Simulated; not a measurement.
## K3Eu: 5 runs along one coordinate

System: K3Eu (4 atoms in the cell).
Method: Kohn-Sham DFT of a periodic cell, PBE, built-in PAW, spin-polarised.

The 5 runs differ only in the geometry, by an even scaling of the cell at fixed fractional positions. The structure derives from a Materials Project entry.

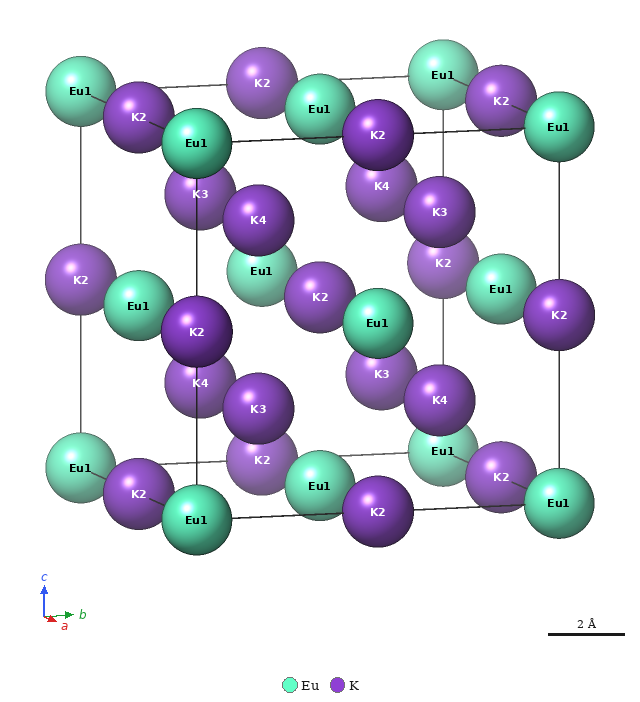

Figure 1. The structure of run 3 (spheres-only view of the cell 4 times as large as that of the calculation, set on its symmetry axes, seen slightly off an axis; atoms are numbered from 1 in the order of the input).

## Input of run 3
```yaml
crystal:
  lattice:
    - [0.0, 5.0577897085, 5.0577897085]
    - [5.0577897085, 0.0, 5.0577897085]
    - [5.0577897085, 5.0577897085, 0.0]
  atoms:
    - { symbol: Eu, position: [0.0, 0.0, 0.0], spin: 7.0 }
    - { symbol: K, position: [0.5, 0.5, 0.5] }
    - { symbol: K, position: [0.75, 0.75, 0.75] }
    - { symbol: K, position: [0.25, 0.25, 0.25] }
hamiltonian:
  xc: pbe
  pseudopotentials: { kind: paw }
magnetization:
  spin_polarized: true
kpoints:
  mp_grid: { grid: [5, 5, 5] }
scf:
  occupations: { method: fermi_dirac, width: 0.05 }
output:
  forces: true
  stress: true
  eigenvalues: true
```

Command:
```bash
dft run input.yaml --threads 2 --pin off --max-ram 5120MiB --backend cpu --events-out ev --progress --plain --runs-dir out
```

Lattice vectors (Å) and fractional positions of run 3:
```
   0.000000    5.057790    5.057790
   5.057790    0.000000    5.057790
   5.057790    5.057790    0.000000
Eu  0.000000  0.000000  0.000000
K   0.500000  0.500000  0.500000
K   0.750000  0.750000  0.750000
K   0.250000  0.250000  0.250000
```

Run 4 differs from it as follows:
```diff
-    - [0.0, 5.0577897085, 5.0577897085]
-    - [5.0577897085, 0.0, 5.0577897085]
-    - [5.0577897085, 5.0577897085, 0.0]
+    - [0.0, 5.091965, 5.091965]
+    - [5.091965, 0.0, 5.091965]
+    - [5.091965, 5.091965, 0.0]
```

## Results, with one run withheld

```tsv
run	volume per atom (Å³)	free energy per atom, from the lowest run given (meV)	pressure (GPa)
1	62.052	6.22	0.43
2	63.372	3.21	0.30
3	64.692	1.22	0.18
4	66.013	?	?
5	67.333	0.00	−0.03
```

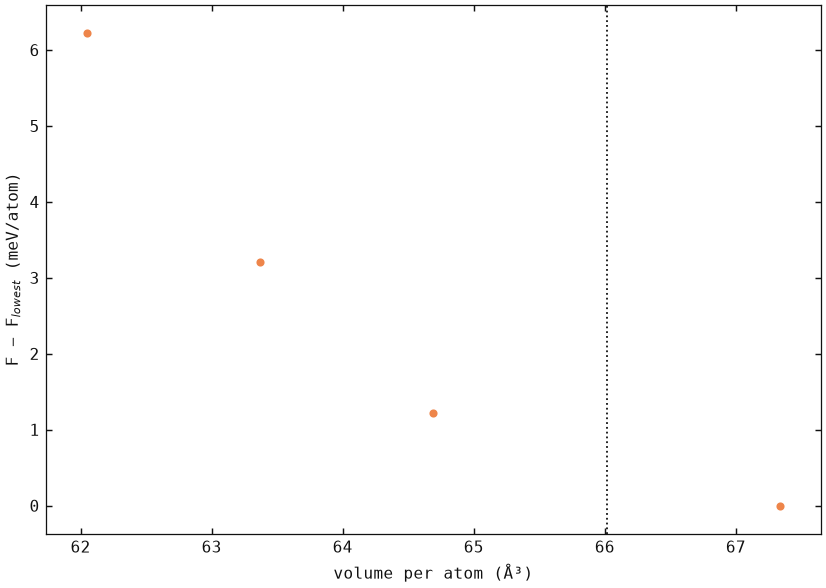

Figure 2. Free energy per atom of the runs given; the dotted line marks run 4.

Estimate the energy of run 4 from the others.

A quadratic polynomial in V^(−2/3) (the Birch–Murnaghan form), fitted to the 4 runs given, misses them by at most 0.01 meV per atom. With x = V^(−2/3) − 0.06230 Å⁻², it reads F = 1.6987 + 2076.6 x + 6.2374e+05 x² (meV per atom). At run 4 it gives 0.19 meV per atom, and the run itself gives 0.19. The slope of the fit gives a pressure −dF/dV of 0.07 GPa there, and the run prints 0.07 GPa. The fit has its minimum at 66.975 Å³ per atom, where V d²F/dV² gives 4.88 GPa: the bulk modulus at this level, since symmetry fixes the shape and the positions.

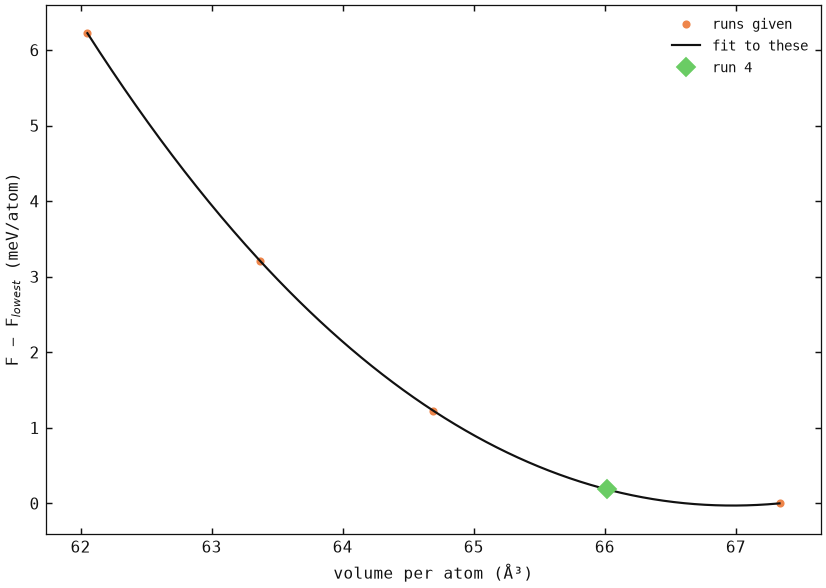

Figure 3. The fit and the withheld run.

## Output, shortened to warnings, some set-up lines, iterations and results (run 4)
```
Basis set: ecut = 420 eV, 5065 PW (Γ), exchange–correlation on 100×100×100 points (8 copies of the dense FFT grid, shifted against one another)
Symmetry: 48 space group operations
k-points: 10 of 125
Initial density: superposition of atomic densities (chi_scale 0.1, normalization cell)
[...]
SCF iter   1: F=—  HF=-13376.976160 eV  |F-HF|=—  |Δ(HF+E_count)|=         —  Δρ=2.58e-2 (↑2.58e-2 ↓7.91e-3)  dr2=8.39e-1  dr2_m=6.44e-1  M=7.617 μB ∫|m|=7.617 μB  β_m=0.30  …
SCF iter   2: F=—  HF=-13377.594184 eV  |F-HF|=—  |Δ(HF+E_count)|=   6.18e-1  Δρ=1.54e-2 (↑1.54e-2 ↓5.63e-3)  dr2=2.38e-1  dr2_m=2.52e-1  M=7.547 μB ∫|m|=7.547 μB  β_m=0.45  …
SCF iter   3: F=—  HF=-13378.347334 eV  |F-HF|=—  |Δ(HF+E_count)|=   7.53e-1  Δρ=9.58e-3 (↑9.58e-3 ↓2.11e-3)  dr2=1.50e-1  dr2_m=7.66e-2  M=7.606 μB ∫|m|=7.606 μB  β_m=0.69  …
SCF iter   4: F=—  HF=-13379.038180 eV  |F-HF|=—  |Δ(HF+E_count)|=   6.91e-1  Δρ=2.41e-3 (↑2.41e-3 ↓1.28e-3)  dr2=6.44e-2  dr2_m=2.11e-3  M=7.716 μB ∫|m|=7.716 μB  β_m=0.86  …
SCF iter   5: F=—  HF=-13379.069465 eV  |F-HF|=—  |Δ(HF+E_count)|=   3.13e-2  Δρ=1.14e-3 (↑1.14e-3 ↓4.48e-4)  dr2=3.17e-3  dr2_m=8.02e-4  M=7.641 μB ∫|m|=7.641 μB  β_m=0.93  …
SCF iter   6: F=—  HF=-13379.073793 eV  |F-HF|=—  |Δ(HF+E_count)|=   4.33e-3  Δρ=1.42e-3 (↑1.42e-3 ↓1.19e-4)  dr2=5.55e-3  dr2_m=1.31e-3  M=7.642 μB ∫|m|=7.642 μB  β_m=0.93  …
SCF iter   7: F=—  HF=-13379.078521 eV  |F-HF|=—  |Δ(HF+E_count)|=   4.73e-3  Δρ=5.50e-4 (↑5.50e-4 ↓4.51e-5)  dr2=6.42e-4  dr2_m=1.81e-4  M=7.621 μB ∫|m|=7.621 μB  β_m=0.86  …
SCF iter   8: F=—  HF=-13379.079287 eV  |F-HF|=—  |Δ(HF+E_count)|=   7.66e-4  Δρ=1.64e-4 (↑1.64e-4 ↓2.70e-5)  dr2=7.19e-5  dr2_m=1.75e-5  M=7.620 μB ∫|m|=7.620 μB  β_m=0.93  …
SCF iter   9: F=—  HF=-13379.076854 eV  |F-HF|=—  |Δ(HF+E_count)|=   2.43e-3  Δρ=1.39e-5 (↑1.39e-5 ↓8.21e-6)  dr2=5.84e-6  dr2_m=1.03e-7  M=7.620 μB ∫|m|=7.620 μB  β_m=0.96  …
SCF iter  10: F=—  HF=-13379.076852 eV  |F-HF|=—  |Δ(HF+E_count)|=   1.57e-6  Δρ=1.15e-5 (↑1.15e-5 ↓2.83e-6)  dr2=5.17e-7  dr2_m=9.54e-8  M=7.620 μB ∫|m|=7.620 μB  β_m=0.98  …
SCF iter  11: F=—  HF=-13379.076852 eV  |F-HF|=—  |Δ(HF+E_count)|=   1.73e-8  Δρ=6.96e-6 (↑6.96e-6 ↓1.08e-6)  dr2=1.44e-7  dr2_m=2.81e-8  M=7.621 μB ∫|m|=7.621 μB  β_m=0.99  …
SCF iter  12: F=—  HF=-13379.076852 eV  |F-HF|=—  |Δ(HF+E_count)|=   1.52e-7  Δρ=3.19e-7 (↑3.19e-7 ↓2.48e-7)  dr2=2.35e-9  dr2_m=3.19e-11  M=7.621 μB ∫|m|=7.621 μB  β_m=1.00  …
SCF iter  13: F=-13379.076852 eV  HF=-13379.076852 eV  |F-HF|=1.27e-11  |Δ(HF+E_count)|=  3.37e-10  Δρ=1.06e-7 (↑1.06e-7 ↓7.66e-8)  dr2=2.80e-10  dr2_m=2.53e-12  M=7.621 μB …
SCF 1 converged in 13 iterations: F = -13379.076852 eV  dr2 = 2.80e-10
SCF converged after 13 iterations
Magnetization: 7.6208 μB (25.8104 up, 18.1896 down)
Absolute magnetization: 7.6208 μB (∫|ρ↑−ρ↓|, with the PAW one-centre terms)
Spin contamination: 0.0141 ħ² per cell (⟨S²⟩ above its minimum at these occupations)
Per-site moments (μB) at R_I (Å): [(7.173938342692488, 1.819030556137257), (0.03335253718590555, 1.819030556137257), (0.04588774373374165, 1.819030556137257), (0.0458877437337417, 1.819030556137257)]
Free energy (F): -13379.076852 eV
Harris-Foulkes:  -13379.076852 eV  (|F-HF|=1.27e-11)
Internal energy: -13379.047574 eV  (E = F + TS)
E sigma→0 (E₀):  -13379.062213 eV
Entropy (-TS):   -0.029278 eV (-7.320 meV/atom)
Fermi energy:    2.907940 eV
--- Per-component energies (eV) ---
  E_band       = -550.382944
  E_kinetic    = 1100.097314
  E_local      = -4978.046968  (includes V_loc(G=0)·N_el)
  E_nonlocal   = 525.500307
  E_hartree    = 1903.500294
  E_xc         = -573.961349
  E_vxc        = -686.004566  (∫ρ·V_xc dr)
  E_paw        = -8740.489697  (= ΣΔE_a)
  E_vpaw       = -318.929528  (= ΣTr[D̂ρ^β])
  E_aug_tail   = -0.000011  (compensation charges beyond the density's cutoff)
  E_ewald      = -2615.647465
  E_smearing   = -0.029278  (= −TS)
  E_closure    = 0.000000  (closes the sum)
  Σ components = -13379.076852   (vs F -13379.076852, Δ=0.00e0)
--- Forces (eV/Å), atoms counted from 1 ---
  atom   1  Eu    -0.00000000     0.00000000    -0.00000000
  atom   2  K      0.00000000    -0.00000000    -0.00000000
  atom   3  K      0.00000000    -0.00000000    -0.00000000
  atom   4  K     -0.00000000     0.00000000    -0.00000000
  max |Σ_I F_I| component: 4.63e-18 eV/Å
--- Stress (GPa, compression-positive) ---
        0.072621       0.000000       0.000000
       -0.000000       0.072621       0.000000
       -0.000000       0.000000       0.072621
  P = ⅓ Tr σ = 0.0726 GPa (0.726 kbar)
```

Run times: 5 timed runs behind this (PBE single point; inputs of 4 atoms) needed 8.8 to 10 s of wall time each (median 9.2 s), on 2 threads of Arm Neoverse V1. The hosts were shared with other jobs. The program was a development build.
